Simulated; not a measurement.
# How the atoms sit in S₂Br₂

S₂Br₂ in the orthorhombic space group Aea2, a = 13.903 Å, b = 6.547 Å and c = 4.959 Å. The picture shows the structure after relaxing cell and atoms with PBEsol.

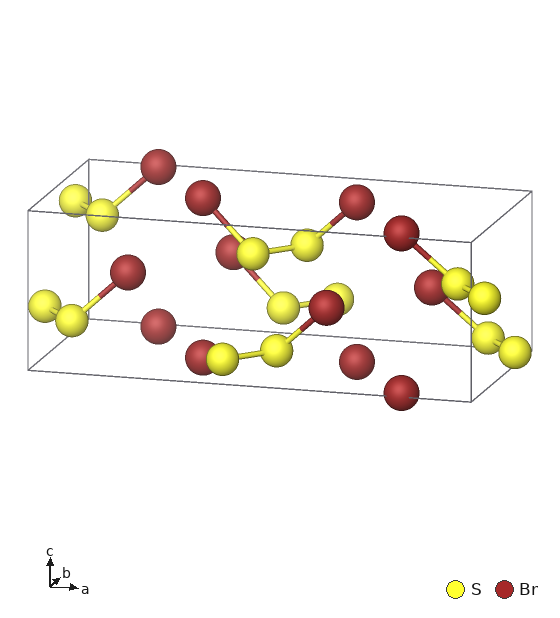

Thin lines mark the conventional cell. Atoms beyond the cell are drawn where they complete the neighbours of those inside.

## Exercises

1. How many Br or S atoms surround each S, and how far away?
2. And seen from Br: to which atoms is it bound?

## Answers

1. One S and one Br, one at 1.94 Å and one at 2.29 Å.
2. To one S.

The run says nothing on whether this crystal structure is the stable one.

Run time: 28 s on 8 threads of Arm Neoverse V2, shared host (cell relaxation, PBEsol, SBr, 8 atoms, k-mesh 2×7×7, cutoff 420 eV).
